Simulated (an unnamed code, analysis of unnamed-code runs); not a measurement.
# Li2O (Fm-3m): the host for defect calculations

Before any defect goes in: Li2O (Fm-3m) at rest, and how it screens a charge.

Calculated with the unnamed code; plane-wave PAW DFT, PBE; relaxation of the host's cell and atoms, in the first sound run; inputs show where later runs differ.

**1. Set-up**

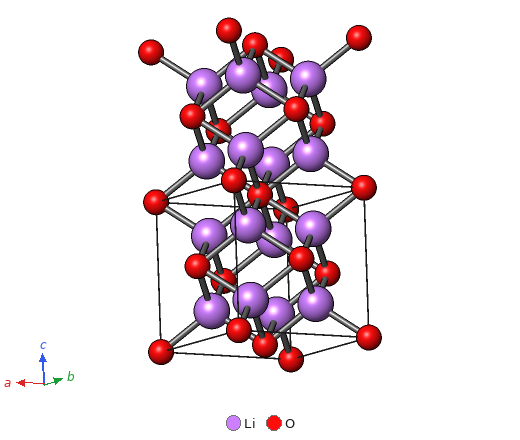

Start, viewed from a free direction; lithium purple, oxygen red. 1×1×2 cells are drawn. This picture shows the conventional cell, with its axes. Some periodic images of atoms are drawn too.

**2. Host cell relaxation**

Lattice and positions are set free, within the symmetry that the program keeps.

cell/input.yaml reads:

```yaml
crystal:
  lattice:
    - [0.0, 2.2899436, 2.2899436]
    - [2.2899436, 0.0, 2.2899436]
    - [2.2899436, 2.2899436, 0.0]
  atoms:
    - { symbol: Li, position: [0.75, 0.75, 0.75] }
    - { symbol: Li, position: [0.25, 0.25, 0.25] }
    - { symbol: O, position: [0.0, 0.0, 0.0] }
basis:
  ecutwfc: 420
  xc_grid: 2
hamiltonian:
  xc: pbe
kpoints:
  mp_grid: { grid: [10, 10, 10] }
scf:
  occupations: { method: fixed }
  max_iter: 100
relax:
  f_tol: 0.005
  max_steps: 60
  cell: {}
output:
  forces: true
  stress: true
checkpoint:
  write: "../cell.run"
  compress: false
  write_wavefunctions: false
  write_every: 100000
```

Command:

```sh
dft run input.yaml --threads 4 --pin off --max-ram 7536MiB --backend cpu --events-out ev --progress --plain --runs-dir out
```

Numbers of over 12 decimals in the logs are rounded to 6 here.

Output:

```text
[... repeated set-up lines and file paths are left out, and long positions are rounded to six places ...]
Engine: dft, x86_64-unknown-linux-gnu
Pseudopotentials: kind: paw
Pseudopotential: Li, paw, valence charge 3, recommended cutoff 420 eV (normal), Li.paw
Pseudopotential: O, paw, valence charge 6, recommended cutoff 420 eV (normal), O.paw
Functional definition: PBE
  parameter kappa = 0.804
  parameter beta = 0.066725
  exchange = pbe_x(kappa = kappa, mu = beta*pi^2/3)
  correlation = pbe_c(beta = beta)
Crystal: 3 atoms, lattice volume = 24.016 Å³
Basis set: ecut = 420 eV, 459 PW (Γ), exchange–correlation on 48×48×48 points (8 copies of the dense FFT grid, shifted against one another)
Bands: 10, of which v1, the nominal top of the filled ones, is band 6 counted from 1 (5 counted from 0)
Symmetry: 48 space group operations
Space group: Fm-3m (ITA 225), of the structure as read, at distance tolerance 2.9e-5 Å
k-points: 47 of 1000
Non-local potential: Li, projectors of the file, l = 0: 3, l = 1: 2, l = 2: 1
Non-local potential: O, projectors of the file, l = 0: 2, l = 1: 2, l = 2: 1
PAW form: soft (Blöchl's): semilocal exchange-correlation on the pseudo side does not see the compensation charge
PAW one-centre angular grid: Li, 110 points (default); XC on 64 Gauss nodes
PAW one-centre angular grid: O, 110 points (default); XC on 64 Gauss nodes
Initial density: superposition of atomic densities (neutral atoms: chi_scale 0, normalization atom), corrected by the library's trained network
Initial wavefunctions: pseudopotential atomic-orbital guess
Functional: x = pbe(κ = 0.804, μ = 0.219515), c = pbe(β = 0.066725)
SCF iter   1: F=—  HF=-979.857085 eV  |F-HF|=—  |Δ(HF+E_count)|=         —  Δρ=4.96e-4  dr2=8.70e-6  ethr=1.77e-3  ⟨swp⟩=3.9  Hψ=2461  notcnv=0  defer=56
preconditioner: auto → none  [insulator: Δε(μ)=5.036 eV  Ē_g=16.149 eV  n_scr=8 (ndim 8)  ℏωp=21.4 eV  f_vac=0.000  ε∞_Penn≈2.8]
SCF iter   2: F=—  HF=-979.856967 eV  |F-HF|=—  |Δ(HF+E_count)|=   1.18e-4  Δρ=5.10e-4  dr2=4.63e-5  ethr=7.25e-8  ⟨swp⟩=2.0  Hψ=1223  notcnv=0  defer=87
SCF iter   3: F=—  HF=-979.856977 eV  |F-HF|=—  |Δ(HF+E_count)|=   1.04e-5  Δρ=2.66e-4  dr2=7.62e-6  ethr=7.25e-8  ⟨swp⟩=2.0  Hψ=683  notcnv=0  defer=87
SCF iter   4: F=—  HF=-979.856984 eV  |F-HF|=—  |Δ(HF+E_count)|=   6.71e-6  Δρ=1.44e-4  dr2=2.96e-6  ethr=6.35e-8  ⟨swp⟩=1.9  Hψ=524  notcnv=0  defer=90
iter 5 did not close the SCF: its close was put off for the readings that it lacked (scf_convergence_deferred on its scf_iter line)
SCF iter   5: F=-979.856984 eV  HF=-979.856984 eV  |F-HF|=4.85e-8  |Δ(HF+E_count)|=   1.07e-7  Δρ=1.69e-5  dr2=6.60e-8  ethr=2.47e-8  ⟨swp⟩=2.1  Hψ=621  notcnv=0  defer=92
SCF iter   6: F=-979.856984 eV  HF=-979.856984 eV  |F-HF|=5.62e-9  |Δ(HF+E_count)|=   1.25e-8  Δρ=5.92e-6  dr2=7.46e-9  ethr=5.50e-10  ⟨swp⟩=2.0  Hψ=1436  notcnv=0
SCF 1 converged in 6 iterations: F = -979.856984 eV  dr2 = 7.46e-9
  greatest PAW one-centre occupation: 1.000 electrons in one spin orbital (limit 2), on the Li atom at site 1 (counted from 0), in its partial waves of l = 0
relax step   1: F+E_penalty+E_count = -979.85698423 eV  Δ(F+E_penalty+E_count) = +0.000e0 eV  max|allowed force component| = 4.009e-17 eV/Å  Δτ_max = 0.0000 Å  P = +2.533 GPa  Ω = 24.016 Å³  (6 SCF iters, dr2 threshold 1.00e-7 eV, accepted)
[... the SCF cycles and remarks between the steps are left out from here to the last step ...]
relax step   2: F+E_penalty+E_count = -979.85920866 eV  Δ(F+E_penalty+E_count) = -2.224e-3 eV  max|allowed force component| = 1.280e-16 eV/Å  Δτ_max = 0.0000 Å  P = +1.672 GPa  Ω = 24.240 Å³  energy of the carried Pulay correction = -7.023e-4 eV  (4 SCF iters, dr2 threshold 3.00e-7 eV, accepted)
relax step   3: F+E_penalty+E_count = -979.86019173 eV  Δ(F+E_penalty+E_count) = -9.831e-4 eV  max|allowed force component| = 1.049e-16 eV/Å  Δτ_max = 0.0000 Å  P = +0.049 GPa  Ω = 24.686 Å³  energy of the carried Pulay correction = -2.085e-3 eV  (4 SCF iters, dr2 threshold 3.00e-7 eV, accepted)
relax step   4: F+E_penalty+E_count = -979.86276039 eV  Δ(F+E_penalty+E_count) = -2.569e-3 eV  max|allowed force component| = 1.264e-16 eV/Å  Δτ_max = 0.0000 Å  P = +0.211 GPa  Ω = 24.686 Å³  stress off target by 2.11e-1 GPa  SCF on the basis re-selected at this cell (its energy is not comparable with the rows above)  (6 SCF iters)
relax step   5: F+E_penalty+E_count = -979.86262423 eV  Δ(F+E_penalty+E_count) = +1.362e-4 eV  max|allowed force component| = 1.049e-16 eV/Å  Δτ_max = 0.0000 Å  P = +0.015 GPa  Ω = 24.745 Å³  energy of the carried Pulay correction = -1.778e-4 eV  (4 SCF iters, dr2 threshold 1.12e-7 eV, accepted)
iter 1 solved again at ethr=3.59e-7 eV; its pass at ethr=3.10e-3 eV (dr2=4.30e-5 eV) is discarded
SCF iter   1: F=—  HF=-979.862733 eV  |F-HF|=—  |Δ(HF+E_count)|=         —  Δρ=1.17e-5  dr2=1.41e-8  ethr=3.59e-7  ⟨swp⟩=2.0  Hψ=3342  notcnv=0  defer=58
eigensolver tolerance schedule: the retry pair's looser diagonalisation over-reported the residual by 3060.57 of it (diagonalisation noise at 0.55 of the residual, at the tolerance the schedule requests for it); [...]
SCF iter   2: F=—  HF=-979.862740 eV  |F-HF|=—  |Δ(HF+E_count)|=   7.43e-6  Δρ=1.24e-5  dr2=1.94e-8  ethr=1.17e-10  ⟨swp⟩=2.0  Hψ=752  notcnv=0  defer=4
SCF iter   3: F=—  HF=-979.862740 eV  |F-HF|=—  |Δ(HF+E_count)|=   2.81e-9  Δρ=4.53e-6  dr2=9.80e-10  ethr=1.17e-10  ⟨swp⟩=2.1  Hψ=610  notcnv=0  defer=4
SCF iter   4: F=—  HF=-979.862740 eV  |F-HF|=—  |Δ(HF+E_count)|=   2.94e-9  Δρ=1.10e-6  dr2=2.32e-10  ethr=8.16e-12  ⟨swp⟩=2.1  Hψ=675  notcnv=0  defer=4
SCF iter   5: F=—  HF=-979.862740 eV  |F-HF|=—  |Δ(HF+E_count)|=  3.41e-12  Δρ=4.67e-7  dr2=3.73e-11  ethr=1.93e-12  ⟨swp⟩=2.0  Hψ=624  notcnv=0  defer=4
SCF iter   6: F=-979.862740 eV  HF=-979.862740 eV  |F-HF|=5.68e-13  |Δ(HF+E_count)|=  3.41e-12  Δρ=1.30e-7  dr2=2.48e-12  ethr=1.00e-12  ⟨swp⟩=4.0  Hψ=1500  notcnv=0
SCF 6 converged in 6 iterations: F = -979.862740 eV  dr2 = 2.48e-12
relax step   6: F+E_penalty+E_count = -979.86274031 eV  Δ(F+E_penalty+E_count) = -1.161e-4 eV  max|allowed force component| = 9.869e-17 eV/Å  Δτ_max = 0.0000 Å  P = +0.020 GPa  Ω = 24.745 Å³  stress off target by 2.00e-2 GPa  SCF on the basis re-selected at this cell (its energy is not comparable with the rows above)  (6 SCF iters)
basis re-selected at this cell: Δ(F+E_penalty+E_count) = -1.161e-4 eV, ΔP = +0.005 GPa vs the last step (what re-selecting the basis moved, of the pressure what is left beyond the Pulay correction that the steps carried, after the strain that the cell walked [...]
SCF converged after 6 iterations
Free energy (F): -979.862740 eV
Harris-Foulkes:  -979.862740 eV  (|F-HF|=5.68e-13)
Internal energy: -979.862740 eV  (E = F + TS)
E sigma→0 (E₀):  -979.862740 eV
Fermi energy:    2.902786 eV
--- Per-component energies (eV) ---
  E_band       = -174.047669
  E_kinetic    = 222.564905
  E_local      = -569.036945  (includes V_loc(G=0)·N_el)
  E_nonlocal   = -18.099537
  E_hartree    = 188.208330
  E_xc         = -97.536870
  E_vxc        = -124.821851  (∫ρ·V_xc dr)
  E_paw        = -200.209915  (= ΣΔE_a)
  E_vpaw       = -61.073543  (= ΣTr[D̂ρ^β])
  E_aug_tail   = 0.002613  (compensation charges beyond the density's cutoff)
  E_ewald      = -505.755323
  E_smearing   = -0.000000  (= −TS)
  E_closure    = 0.000000  (closes the sum)
  Σ components = -979.862740   (vs F -979.862740, Δ=0.00e0)
--- Forces (eV/Å), atoms counted from 1 ---
  atom   1  Li     0.00000000    -0.00000000    -0.00000000
  atom   2  Li    -0.00000000     0.00000000     0.00000000
  atom   3  O     -0.00000000     0.00000000    -0.00000000
  max |Σ_I F_I| component: 3.70e-17 eV/Å
--- Stress (GPa, compression-positive) ---
        0.019963      -0.000000      -0.000000
        0.000000       0.019963      -0.000000
       -0.000000      -0.000000       0.019963
  P = ⅓ Tr σ = 0.0200 GPa (0.200 kbar)
--- Relaxed structure (4 steps of the walk, 4 accepted, 2 SCFs on fresh bases) ---
  F+E_penalty+E_count = -979.86274031 eV   max|allowed force component| = 9.869e-17 eV/Å   (the final SCF, on the basis selected at the relaxed cell)
  cell:  # Å, volume = 24.7447 Å³
    - [0, 2.312867, 2.312867]
    - [2.312867, 0, 2.312867]
    - [2.312867, 2.312867, 0]
  atoms:
    - { symbol: Li, position: [0.75, 0.75, 0.75] }
    - { symbol: Li, position: [0.25, 0.25, 0.25] }
    - { symbol: O, position: [0, 0, 0] }
```

It took 3.3 s on 4 threads of Intel Xeon Platinum 8488C (Sapphire Rapids), shared host; peak memory 0.35 GiB.

Relaxation path:

```
step  energy less that of the first step (eV)  largest force component (eV/Å)  pressure (GPa)  volume (Å³)
   1                                   0.0000                          0.0000            2.53        24.02
   2                                  -0.0022                          0.0000            1.67        24.24
   3                                  -0.0032                          0.0000            0.05        24.69
   4                                  -0.0058                          0.0000            0.21        24.69
   5                                  -0.0056                          0.0000            0.01        24.74
  6*                                  -0.0058                          0.0000            0.02        24.74
```

Relaxation steps marked * repeat the geometry before them on a plane-wave basis chosen anew for their cell, so energy and pressure can jump there. The log counts 2 steps on a newly chosen plane-wave basis, not all of them marked here; energy and pressure can jump at such steps.

Forces are held to the 48 operations that the run works with; a distortion that breaks them can't arise in this run.

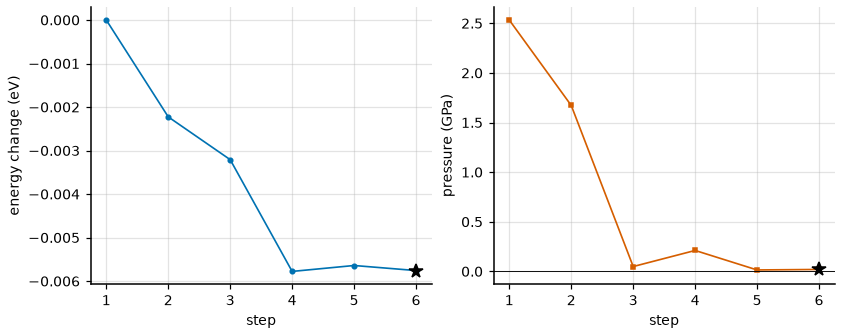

Energy and pressure along the relaxation. Stars mark steps on a basis chosen anew.

```
conventional cell, symmetrised  before  after  change
                         a (Å)   4.580  4.626  +1.0 %
                         b (Å)   4.580  4.626  +1.0 %
                         c (Å)   4.580  4.626  +1.0 %
              volume (Å³/atom)    8.01   8.25  +3.0 %
```

Final coordinates:

```xyz
3
Lattice="0.0000 2.3129 2.3129 2.3129 0.0000 2.3129 2.3129 2.3129 0.0000" Properties=species:S:1:pos:R:3 pbc="T T T"
Li    3.4693    3.4693    3.4693
Li    1.1564    1.1564    1.1564
O     0.0000    0.0000    0.0000
```

Numbers from this step:

```
pressure : 0.01996 GPa
```

The relaxation ends with a pressure of 0.02 GPa.

**3. Dielectric tensors of the host**

The response to a uniform electric field gives the electronic dielectric tensor.

This step: plane-wave PAW DFPT, PBE; dielectric tensors, Born charges and zone-centre modes of the host (unnamed code).

eps/input.yaml reads:

```yaml
crystal:
  lattice:
    - [0.0, 2.3128671702, 2.3128671702]
    - [2.3128671702, 0.0, 2.3128671702]
    - [2.3128671702, 2.3128671702, 0.0]
  atoms:
    - { symbol: Li, position: [0.75, 0.75, 0.75] }
    - { symbol: Li, position: [0.25, 0.25, 0.25] }
    - { symbol: O, position: [0.0, 0.0, 0.0] }
basis:
  ecutwfc: 420
hamiltonian:
  xc: pbe
kpoints:
  mp_grid: { grid: [9, 9, 9] }
scf:
  occupations: { method: fixed }
  max_iter: 100
phonons:
  method: dfpt
  dielectric: true
  rigid_motions: translations
```

Output:

```text
[...]
Crystal: 3 atoms, lattice volume = 24.745 Å³
Basis set: ecut = 420 eV, 531 PW (Γ), exchange–correlation on 48×48×48 points (8 copies of the dense FFT grid, shifted against one another)
Bands: 10, of which v1, the nominal top of the filled ones, is band 6 counted from 1 (5 counted from 0)
Symmetry: 48 space group operations
k-points: 125 of 729 (irreducible under 4 space group operations, time reversal used)
[...]
SCF iter   1: F=—  HF=-979.862851 eV  |F-HF|=—  |Δ(HF+E_count)|=         —  Δρ=4.85e-4  dr2=9.11e-6  ethr=1.77e-3  ⟨swp⟩=4.0  Hψ=6497  notcnv=0  defer=170
[...]
SCF iter   9: F=-979.862746 eV  HF=-979.862746 eV  |F-HF|=2.73e-11  |Δ(HF+E_count)|=  1.48e-10  Δρ=4.12e-7  dr2=3.54e-11  ethr=1.00e-12  ⟨swp⟩=3.9  Hψ=4845  notcnv=0
SCF 1 converged in 9 iterations: F = -979.862746 eV  dr2 = 3.54e-11
[...]
NSCF: frozen V_eff on 6 k-points
DFPT response loops at Γ: preconditioner auto → none (the input reference at scf.mixing.eps_inf says where Resta's filter doesn't serve); β = 0.50; Broyden in place of MSR1
SCF converged after 9 iterations
Free energy (F): -979.862746 eV
[...]
Internal energy: -979.862746 eV  (E = F + TS)
E sigma→0 (E₀):  -979.862746 eV
Fermi energy:    2.902795 eV
[...]
--- Band table (eV; the first three rows and the last of 125) ---
[...]
[... further k-points left out ...]
--- Phonons (Γ-DFPT): 2 representative perturbations + reference, on 125 of 729 k-points (Σ response iterations 7) ---
  k mesh reduced under 4 symmetry operations, with k and −k counted as one. Each operation leaves every solved perturbation unchanged. A smaller set is not considered because the run solves the response to a homogeneous field
  ASR residual: 3.608e-4 → 0.000e0 eV/Å²; symmetrization residual: 7.382e-7 eV/Å²
  ASR residual per site (eV/Å²): 7.13e-5 7.13e-5 3.61e-4
  Γ frequencies (cm⁻¹): 0.00 0.00 0.00 422.34 422.34 422.34 519.53 519.53 519.53
  ε∞ (high-frequency dielectric tensor):
        2.916039    -0.000000     0.000000
        0.000000     2.916039     0.000000
        0.000000     0.000000     2.916039
  ε⁰ (static dielectric tensor: ions relaxed, cell fixed):
        7.832564    -0.000000    -0.000000
       -0.000000     7.832564     0.000000
       -0.000000     0.000000     7.832564
  ε⁰ − ε∞ (ionic part):
        4.916525    -0.000000    -0.000000
       -0.000000     4.916525     0.000000
       -0.000000     0.000000     4.916525
  softest optical mode at Γ: 422.34 cm⁻¹; the repairs (sum rule, projections) moved no ω² at Γ by more than (2.53 cm⁻¹)²
  Born effective charges Z* (e; rows j = field, columns β = displacement):
    site 0:
         0.90522    0.00000   -0.00000
        -0.00000    0.90522    0.00000
         0.00000    0.00000    0.90522
    site 1:
         0.90522    0.00000   -0.00000
        -0.00000    0.90522    0.00000
         0.00000    0.00000    0.90522
    site 2:
        -1.81043   -0.00000    0.00000
         0.00000   -1.81043   -0.00000
         0.00000   -0.00000   -1.81043
  Z* charge neutrality: 5.850e-6 e pre-enforcement
  k-mesh period / interband length: 29.4 Å / 1.12 Å = 26.28 at k = (0.0000, 0.0000, 0.0000), direct gap 5.237 eV — 14 or more, which is no proof of convergence
  optical modes at Γ without the LO–TO term, one row a degenerate level:
      ω (cm⁻¹)  modes    IR ((D/Å)²/amu)
        422.34      3            30.5233
        519.53      3             0.0000
  optical modes at Γ + LO–TO along q̂ = [1.0000, 0.0000, 0.0000]:
      ω (cm⁻¹)  modes    IR ((D/Å)²/amu)
        422.34      2            20.3489
        519.53      3             0.0000
        692.18      1            10.1744
  optical modes at Γ + LO–TO along q̂ = [0.0000, 1.0000, 0.0000]:
      ω (cm⁻¹)  modes    IR ((D/Å)²/amu)
        422.34      2            20.3489
        519.53      3             0.0000
        692.18      1            10.1744
  optical modes at Γ + LO–TO along q̂ = [0.0000, 0.0000, 1.0000]:
      ω (cm⁻¹)  modes    IR ((D/Å)²/amu)
        422.34      2            20.3489
        519.53      3             0.0000
        692.18      1            10.1744
```

Run time: 4.6 s. Hardware: 4 threads; peak memory 0.44 GiB; 16 s of CPU time.

Reading the cycles: dr2 is the Hartree energy of the density residual (eV), the measure of convergence; HF is the Harris–Foulkes estimate of the energy, which meets the free energy F at convergence.

Electronic dielectric tensor:

```
2.92 0.00 0.00
0.00 2.92 0.00
0.00 0.00 2.92
```

Static dielectric tensor:

```
7.83 0.00 0.00
0.00 7.83 0.00
0.00 0.00 7.83
```

The electronic dielectric tensor is isotropic, 2.92. The static dielectric tensor is isotropic, 7.83.

(Part 1 of 3 ends here.)

[Logs are printed without paths, hosts, clocks, repeated set-up lines and the standing remarks that a program may print on its own settings, such as how far it seeks lower states.]

[Hosts, paths, dates, database ids (printed as entryN), source tags and the programs' standing remarks are cut or masked in the printed files.]

[Runs of the host that timed out are not shown.]

[For some hosts the program warned that the k-mesh of the response run may be too coarse for force constants and the static dielectric constant; such warnings are not always shown.]
